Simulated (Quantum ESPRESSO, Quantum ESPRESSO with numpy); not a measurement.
## BAs: polar coupling, polarons and model mobilities

Estimate the carrier mobilities of BAs from masses, dielectric constants, phonons and deformation potentials.

Calculated with Quantum ESPRESSO 7.5; DFT LDA, scalar-relativistic, plane waves, PseudoDojo norm-conserving pseudopotentials.

Experimental background.

“Optical properties of cubic boron arsenide” (2019, arxiv:1911.04914) reports for BAs, zinc blende, by spectroscopic ellipsometry (CVT-grown opaque bulk crystals, 300 K): band gap (direct gap from square of absorption coefficient, average of two …) about 4.12 eV [Extrapolated from square of absorption coefficient from ellipsometry; average of two …].

## Step 1: Set-up

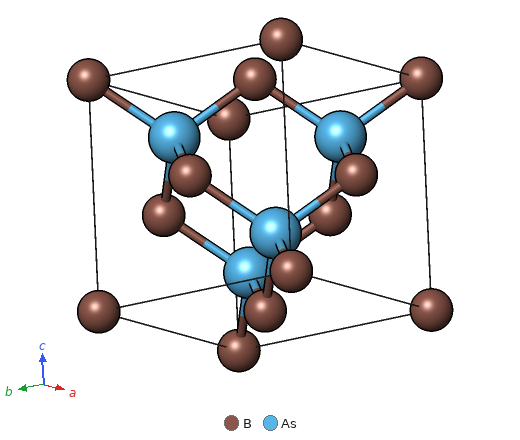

Start, viewed from a free direction; boron brown, arsenic blue. This picture shows the conventional cell, with its axes. Bonds to atoms that aren't drawn are left out. Some periodic images of atoms are drawn too.

## Step 2: Ground state

The self-consistent density of the unstrained cell, on which its band runs build.

scf.in reads:

```
 &control
    calculation='scf',
    prefix='x',
    outdir='./tmp',
    pseudo_dir='./pseudo',
    tprnfor=.true.,
    tstress=.true.,
 /
 &system
    ibrav=0,
    nat=2,
    ntyp=2,
    ecutwfc=80.0,
    occupations='fixed',
    nbnd=11,
 /
 &electrons
    conv_thr=1.0d-12,
    mixing_beta=0.7,
    electron_maxstep=100,
 /
ATOMIC_SPECIES
 B      10.8100  B.upf
 As     74.9216  As.upf
CELL_PARAMETERS angstrom
     0.000000000    2.388500000    2.388500000
     2.388500000    0.000000000    2.388500000
     2.388500000    2.388500000    0.000000000
ATOMIC_POSITIONS crystal
 B      0.000000000   0.000000000   0.000000000
 As     0.750000000   0.750000000   0.750000000
K_POINTS automatic
 10 10 10 0 0 0
```

Started as:

```bash
OMP_NUM_THREADS=1 mpirun -n 8 pw.x -nk 8 -in scf.in > scf.out
```

The log of the run:

```text
Program PWSCF v.7.5

     This program is part of the open-source Quantum ESPRESSO suite
     for quantum simulation of materials; please cite
         "P. Giannozzi et al., J. Phys.:Condens. Matter 21 395502 (2009);
         "P. Giannozzi et al., J. Phys.:Condens. Matter 29 465901 (2017);
         "P. Giannozzi et al., J. Chem. Phys. 152 154105 (2020);
     in publications or presentations arising from this work. More details at

     Message from routine setup:
[...]
Total force =     0.000000     Total SCF correction =     0.000000

     Computing stress (Cartesian axis) and pressure

          total   stress  (Ry/bohr**3)                   (kbar)     P=      -41.77
  -0.00028392   0.00000000   0.00000000          -41.77        0.00        0.00
   0.00000000  -0.00028392   0.00000000            0.00      -41.77        0.00
   0.00000000   0.00000000  -0.00028392            0.00        0.00      -41.77

     Writing all to output data dir ./tmp/x.save/ :
     XML data file, charge density, pseudopotentials, collected wavefunctions

   JOB DONE.
[key lines of the parts left out:]
!    total energy              =    -217.87013251 Ry
convergence has been achieved in  11 iterations
```

It took 4.4 s on 8 MPI ranks of Arm Neoverse V1, shared host; peak memory 0.08 GiB; 35 s of CPU time.

Numbers from this step:

```yaml
free_energy: -2964.2742 eV
energy_per_atom: -1482.1371 eV
volume_per_atom: 13.63 Å³
pressure: -4.177 GPa
gap_on_the_ground_state_mesh: 1.140 eV
```

At this level the gap is 1.14 eV on the k-mesh of the self-consistent run, which can miss the band edges.

## Step 3: Effective masses

The curvature is taken from levels at small steps around each extremum, in 13 directions and at two step lengths.

bands.in reads:

```
 &control
  verbosity = 'high'
    calculation='bands',
    prefix='x',
    outdir='./tmp',
    pseudo_dir='./pseudo',
 /
 &system
  nbnd = 17
    ibrav=0,
    nat=2,
    ntyp=2,
    ecutwfc=80.0,
    occupations='fixed',
 /
 &electrons
  diago_full_acc = .true.
  diago_thr_init = 1.0d-9
    conv_thr=1.0d-12,
    mixing_beta=0.7,
    electron_maxstep=100,
 /
ATOMIC_SPECIES
 B      10.8100  B.upf
 As     74.9216  As.upf
CELL_PARAMETERS angstrom
     0.000000000    2.388500000    2.388500000
     2.388500000    0.000000000    2.388500000
     2.388500000    2.388500000    0.000000000
ATOMIC_POSITIONS crystal
 B      0.000000000   0.000000000   0.000000000
 As     0.750000000   0.750000000   0.750000000
K_POINTS crystal
 106
   0.000000000  0.400200968  0.400200968 1
   0.000000000  0.415406631  0.415406631 1
   0.015205663  0.400200968  0.415406631 1
   0.015205663  0.415406631  0.400200968 1
   0.010752028  0.410952995  0.421705023 1
  -0.010752028  0.410952995  0.400200968 1
   0.010752028  0.421705023  0.410952995 1
  -0.010752028  0.400200968  0.410952995 1
      [... 98 more points cut here ...]
```

Started as:

```bash
OMP_NUM_THREADS=1 mpirun -n 8 pw.x -nk 8 -in bands.in > bands.out
```

The log of the run:

```text
[banner, memory and clock lines left out]
Program PWSCF v.7.5

     Atomic positions and unit cell read from directory:
     ./tmp/x.save/

     Message from routine setup:
     using ibrav=0 with symmetry is DISCOURAGED, use correct ibrav instead

     G-vector sticks info

     bravais-lattice index     =            0
     lattice parameter (alat)  =       6.3832  a.u.
     unit-cell volume          =     183.9087 (a.u.)^3
     number of atoms/cell      =            2
     number of atomic types    =            2
     number of electrons       =        18.00
[...]
k = 0.5875-0.0000 0.0000 (  2229 PWs)   bands (ev):

   -24.9038 -24.8845 -24.8845 -24.8829 -24.8719  -0.9137   3.5329   7.1535
[...]
29.9192

          k = 0.5660 0.0215 0.0000 (  2227 PWs)   bands (ev):

[...]
30.1637

          k = 0.5660-0.0000 0.0215 (  2227 PWs)   bands (ev):

[...]
30.1637

     [... levels at further points cut ...]
          k = 0.0093-0.0093-0.0093 (  2229 PWs)   bands (ev):

   -24.8991 -24.8991 -24.8991 -24.8774 -24.8774  -4.3293  11.0277  11.0538
    11.0538  14.3324  14.3324  14.3335  15.7266  20.4517  24.2604  24.2604
    25.4213

     XML data file, pseudopotentials, collected wavefunctions
```

Run time: 7.4 s. Hardware: 8 MPI ranks; peak memory 0.09 GiB; 58 s of CPU time.

This step gave:

```yaml
gap: 1.140 eV
least_direct_gap_at_the_extrema: 3.265 eV
```

Principal masses from central differences at 0.008 and 0.03 1/Å; none where several bands meet, where no mass tensor could be fitted or where the gap at the point is too small for a parabola; 0.04 and 0.08 1/Å away from Γ, extrapolated to zero step, since the plane-wave count jumps with k. Band extrema:

| band | point | k1 | k2 | k3 | valleys in the zone | degeneracy | E - E_VBM (eV) | direct gap there (eV) | m1 (m_e) | m2 (m_e) | m3 (m_e) | DOS mass of one valley (m_e) | conductivity mass (m_e) | non-parabolicity (1/eV) |
| --- | --- | --- | --- | --- | --- | --- | --- | --- | --- | --- | --- | --- | --- | --- |
| conduction | Γ-X 0.80 | 0 | 0.4002 | 0.4002 | 6 | 1 | 1.14 | 4.984 | 0.214 | 0.214 | 1.12 | 0.372 | 0.293 | - |
| valence | Γ | 0 | 0 | 0 | 1 | 3 | 0 | 3.265 | - | - | - | - | - | - |

The refined gap is 1.140 eV, within a few meV of the value on the ground-state mesh. The valence top is threefold here, which spin–orbit coupling would split.

## Step 4: Deformation potentials

Levels of different cells share no zero. Differences between bands need none; single edges are taken against the potential at the nuclei and a deep semicore band.

This step: DFT LDA, scalar-relativistic, plane waves, PseudoDojo norm-conserving pseudopotentials (Quantum ESPRESSO with numpy post-processing).

This step gave:

```
bulk modulus                            : 130.5 GPa
conduction volume potential             : -0.712 eV, from the deepest semicore band
valence volume potential                : -1.556 eV, from the deepest semicore band
C11                                     : 269.4 GPa
C12                                     : 60.8 GPa
C44                                     : 147.4 GPa
shear deformation potential b           : -3.227 eV (Bir-Pikus, valence band at Γ)
shear deformation potential d           : -4.298 eV (Bir-Pikus, valence band at Γ)
Ξu of the Δ valleys                     : 13.00 eV, Herring-Vogt Xi_u of that conduction valley
effective acoustic potentials           : 8.25, 6.95 eV, electrons and holes, as the scattering model takes them: the volume part, with a shear part where a uniaxial potential or b and d were obtained; below cubic symmetry the r.m.s. over the strain directions that were run, each counted once
volume deformation potential of the gap : 0.844 eV, dE_gap/dlnV
pressure coefficient of the gap         : -6.5 meV/GPa
```

Central differences at +-0.01; hydro per unit volume strain; trig: xy = yz = xz; mean over a degenerate set; potential at the nuclei: smooth potential under a Gaussian of 0.2 Å, mean over atoms; neither reference gives absolute potentials. Deformation, by row:

| strain | band | point | kx (Å⁻¹) | ky (Å⁻¹) | kz (Å⁻¹) | dE/d(strain), from the electrostatic potential at the nuclei (eV) | the same from the deepest semicore band (eV) | lowest branch less the mean (eV) | highest branch less the mean (eV) |
| --- | --- | --- | --- | --- | --- | --- | --- | --- | --- |
| hydro | conduction | Γ-X 0.80 | 1.053 | 0 | 0 | 1.697 | -0.712 | - | - |
| hydro | valence | Γ | 0 | 0 | 0 | 0.853 | -1.556 | 0 | 0 |
| zz | conduction | Γ-X 0.80 | 1.053 | 0 | 0 | -2.631 | -5.043 | - | - |
| zz | conduction | Γ-X 0.80 | 0 | 0 | 1.053 | 10.37 | 7.954 | - | - |
| zz | valence | Γ | 0 | 0 | 0 | 0.857 | -1.554 | -6.455 | 3.227 |
| trig | conduction | Γ-X 0.80 | 1.053 | 0 | 0 | 0.195 | 0.2 | - | - |
| trig | valence | Γ | 0 | 0 | 0 | 0.013 | 0.018 | -14.89 | 7.444 |

One per cent more volume, by uniform scaling, moves the gap of 1.14 eV by +8 meV.

## Step 5: Linear response at Γ

Polar scattering is set by the two dielectric constants and the longitudinal optical modes, which linear response at the zone centre gives.

This step: DFT LDA, scalar-relativistic, plane waves, PseudoDojo norm-conserving pseudopotentials (Quantum ESPRESSO 7.5).

ph.in reads:

```
phonons
 &inputph
    prefix='x',
    outdir='./tmp',
    fildyn='g.dyn',
    tr2_ph=1.0d-16,
    epsil=.true.,
 /
0.000000000 0.000000000 0.000000000
```

scf.in is that of step 2.

Started as:

```bash
OMP_NUM_THREADS=1 mpirun -n 8 ph.x -nk 8 -in ph.in > ph.out
```

The log of the run:

```text
[banner, memory and clock lines left out]
Program PHONON v.7.5

     ./tmp/x.save/

     IMPORTANT: XC functional enforced from input :
     Exchange-correlation= PW
                           (   1   4   0   0   0   0   0)
     Any further DFT definition will be discarded
     Please, verify this is what you really want

     G-vector sticks info

     Reading collected, re-writing distributed wavefunctions in ./tmp/

     Number and degeneracy of irreps per q-point
       N         xq(1)         xq(2)         xq(3)   N irreps
[...]
freq (    1) =       0.139688 [THz] =       4.659480 [cm-1]
     freq (    2) =       0.139688 [THz] =       4.659480 [cm-1]
     freq (    3) =       0.139688 [THz] =       4.659480 [cm-1]
     freq (    4) =      20.406064 [THz] =     680.673013 [cm-1]
     freq (    5) =      20.406064 [THz] =     680.673013 [cm-1]
     freq (    6) =      20.406064 [THz] =     680.673013 [cm-1]
 **************************************************************************

     Mode symmetry, T_d (-43m)  point group:

     freq (   1-   3) =          4.7  [cm-1]   --> T_2  G_15 P_4   I+R
     freq (   4-   6) =        680.7  [cm-1]   --> T_2  G_15 P_4   I+R
```

Run time: 70 s. Hardware: 8 MPI ranks; peak memory 0.22 GiB.

Numbers from this step:

```
Γ frequencies : 4.66, 4.66, 4.66, 680.7, 680.7, 680.7 cm⁻¹ (negative: imaginary), no sum rule, no LO-TO term
Γ symmetry    : T_2 G_15 P_4 I+R, T_2 G_15 P_4 I+R, T_2 G_15 P_4 I+R, T_2 G_15 P_4 I+R, T_2 G_15 P_4 I+R, T_2 G_15 P_4 I+R
```

ε∞:

```
9.84 0.00 0.00
0.00 9.84 0.00
0.00 0.00 9.84
```

Born charge (rows field, columns displacement), before the sum rule (e), principal values of the symmetric part by kind of site:

| atom | atoms with these values | low | middle | high | mean |
| --- | --- | --- | --- | --- | --- |
| B1 | 1 | -0.4665 | -0.4665 | -0.4665 | -0.4665 |
| As2 | 1 | 0.4443 | 0.4443 | 0.4443 | 0.4443 |

In full for As2:

```
0.4443 0.0000 0.0000
0.0000 0.4443 0.0000
0.0000 0.0000 0.4443
```

Normalised displacements of the dynamical-matrix file; no sum rule. The modes at Γ (shares of kinetic energy by element, %):

| mode | frequency (cm⁻¹) | symmetry | B % | As % |
| --- | --- | --- | --- | --- |
| 1 | 4.7 | T_2 G_15 P_4 I+R | 13 | 87 |
| 2 | 4.7 | T_2 G_15 P_4 I+R | 13 | 87 |
| 3 | 4.7 | T_2 G_15 P_4 I+R | 13 | 87 |
| 4 | 680.7 | T_2 G_15 P_4 I+R | 87 | 13 |
| 5 | 680.7 | T_2 G_15 P_4 I+R | 87 | 13 |
| 6 | 680.7 | T_2 G_15 P_4 I+R | 87 | 13 |

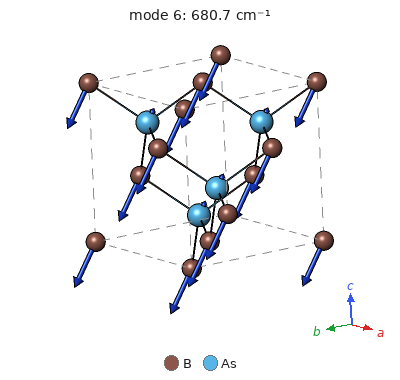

Displacement patterns of mode 6 at Γ; arrows are exaggerated. Bonds to atoms that aren't drawn are left out. Some periodic images of atoms are drawn too.

## Step 6: dynmat.x

The dynamical matrix is diagonalised with the sum rule, and the modes' dipoles give the ionic part of the static constant.

dynmat.in reads:

```
 &input
    fildyn='g.dyn',
    asr='simple',
    fileig='dynmat.eig',
    lperm=.true.,
 /
```

Started as:

```bash
dynmat.x -in dynmat.in > dynmat.out
```

The log of the run:

```text
[banner, memory and clock lines left out]
Program DYNMAT v.7.5

     Reading Dynamical Matrix from file g.dyn
     ...Force constants read
     ...epsilon and Z* read
     A direction for q was not specified:TO-LO splitting will be absent

     Polarizability (A^3 units)
     multiply by 0.253464 for Clausius-Mossotti correction
        19.162454    0.000000   -0.000000
        -0.000000   19.162454   -0.000000
        -0.000000   -0.000000   19.162454

     IR activities are in (D/A)^2/amu units

# mode   [cm-1]    [THz]      IR
    1     -0.00   -0.0000    0.0000
    2      0.00    0.0000    0.0000
    3      0.00    0.0000    0.0000
    4    680.64   20.4051    0.5065
    5    680.64   20.4051    0.5065
    6    680.64   20.4051    0.5065

Electronic dielectric permittivity tensor (relative, adimensional)
[...]
... with zone-center polar mode contributions
[...]
-0.000000    9.921552    0.000000
        -0.000000    0.000000    9.921552
```

It took 0.45 s on 1 thread; peak memory 0.22 GiB.

This step gave:

| Item | Value |
| --- | --- |
| frequencies | 0, 0, 0, 680.6, 680.6, 680.6 cm⁻¹ |

Unit eigenvectors of the mass-weighted matrix after the sum rule; no LO-TO term. The modes at Γ (shares of kinetic energy by element, %):

| mode | frequency (cm⁻¹) | symmetry | B % | As % |
| --- | --- | --- | --- | --- |
| 1 | 0.0 | T_2 G_15 P_4 I+R | 13 | 87 |
| 2 | 0.0 | T_2 G_15 P_4 I+R | 13 | 87 |
| 3 | 0.0 | T_2 G_15 P_4 I+R | 13 | 87 |
| 4 | 680.6 | T_2 G_15 P_4 I+R | 87 | 13 |
| 5 | 680.6 | T_2 G_15 P_4 I+R | 87 | 13 |
| 6 | 680.6 | T_2 G_15 P_4 I+R | 87 | 13 |

Each mode apart, no LO-TO term. Infrared lines, with heights relative to the strongest:

| position (cm⁻¹) | lines merged | label | IR intensity, relative |
| --- | --- | --- | --- |
| 681 | 3 | T_2 G_15 P_4 I+R | 100 |

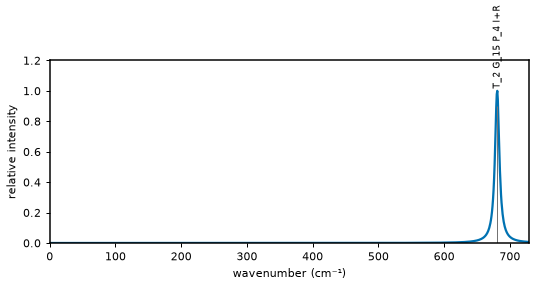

The infrared spectrum, broadened with Lorentzians of width 8 cm⁻¹; bars mark the lines.

ε₀ (ions relaxed, fixed cell):

```
9.92 0.00 0.00
0.00 9.92 0.00
0.00 0.00 9.92
```

## Step 7: Zone-centre modes with the field of longitudinal waves

dynmat.in reads:

```
 &input
    fildyn='g.dyn',
    asr='simple',
    fileig='dynmat.eig',
    q(1)=1.0,
    q(2)=0.0,
    q(3)=0.0,
 /
```

Started as:

```bash
dynmat.x -in dynmat.in > dynmat.out
```

The log of the run:

```text
[banner, memory and clock lines left out]
Program DYNMAT v.7.5

     Reading Dynamical Matrix from file g.dyn
     ...Force constants read
     ...epsilon and Z* read

     Polarizability (A^3 units)
     multiply by 0.253464 for Clausius-Mossotti correction
        19.162454    0.000000   -0.000000
        -0.000000   19.162454   -0.000000
        -0.000000   -0.000000   19.162454

     IR activities are in (D/A)^2/amu units

# mode   [cm-1]    [THz]      IR
    1     -0.00   -0.0000    0.0000
    2      0.00    0.0000    0.0000
    3      0.00    0.0000    0.0000
    4    680.64   20.4051    0.5065
    5    680.64   20.4051    0.5065
    6    683.60   20.4937    0.5065
```

Run time: 0.45 s. Hardware: 1 thread; peak memory 0.22 GiB.

This step gave:

```yaml
frequencies: 0, 0, 0, 680.6, 680.6, 683.6 cm⁻¹
```

## Step 8: Polaron and mobility models

The masses and dielectric data now enter closed formulas: Feynman's polaron for polar coupling, and, with the potentials and the stiffness, relaxation times for acoustic, polar and impurity scattering.

This step: DFT LDA, scalar-relativistic, plane waves, PseudoDojo norm-conserving pseudopotentials (Quantum ESPRESSO with numpy post-processing).

Numbers from this step:

| Item | Value |
| --- | --- |
| electron hydrogenic level | 40.6 meV, effective-mass donor or acceptor, conductivity mass and static constant |
| electron bohr radius | 17.9 Å |
| hole hydrogenic level | 38.6 meV, effective-mass donor or acceptor, conductivity mass and static constant |
| hole bohr radius | 18.8 Å |
| Fröhlich estimate of the gap shift | -1.2 meV, zero-point, weak-coupling estimate |
| Wannier exciton binding | 20.1, 19.8 meV, with eps_inf and with eps_static |

Parabolic valleys; elastic rates added, polar scattering with in-scattering (Rode's ladder). Electrons at 300 K, model:

| n = N_ionised (cm^-3) | mobility (cm²/Vs) | \|S\| (uV/K) | conductivity (S/cm) | power factor (uW/cm K²) |
| --- | --- | --- | --- | --- |
| 1.00e15 | 3620 | 1075 | 0.58 | 0.67 |
| 1.00e16 | 2980 | 893 | 4.78 | 3.81 |
| 1.00e17 | 1790 | 727 | 28.7 | 15.2 |
| 1.00e18 | 744 | 565 | 119 | 38 |
| 1.00e19 | 342 | 363 | 547 | 72.3 |
| 1.00e20 | 252 | 149 | 4040 | 90.2 |

Parabolic valleys; elastic rates added, polar scattering with in-scattering (Rode's ladder). Holes at 300 K, model:

| n = N_ionised (cm^-3) | mobility (cm²/Vs) | \|S\| (uV/K) | conductivity (S/cm) | power factor (uW/cm K²) |
| --- | --- | --- | --- | --- |
| 1.00e15 | 4670 | 1025 | 0.749 | 0.786 |
| 1.00e16 | 3760 | 844 | 6.03 | 4.29 |
| 1.00e17 | 2140 | 680 | 34.3 | 15.8 |
| 1.00e18 | 835 | 518 | 134 | 35.9 |
| 1.00e19 | 353 | 320 | 565 | 57.8 |
| 1.00e20 | 196 | 125 | 3130 | 48.8 |

(Continued in part 2 of 2.)

[Launcher and loader lines and one remark on files are left out of these logs.]

[Logs are printed without paths, hosts, clocks, repeated set-up lines and the standing remarks that a program may print on its own settings, such as how far it seeks lower states.]

[Hosts, paths, dates, database ids (printed as entryN), source tags and the programs' standing remarks are cut or masked in the printed files.]
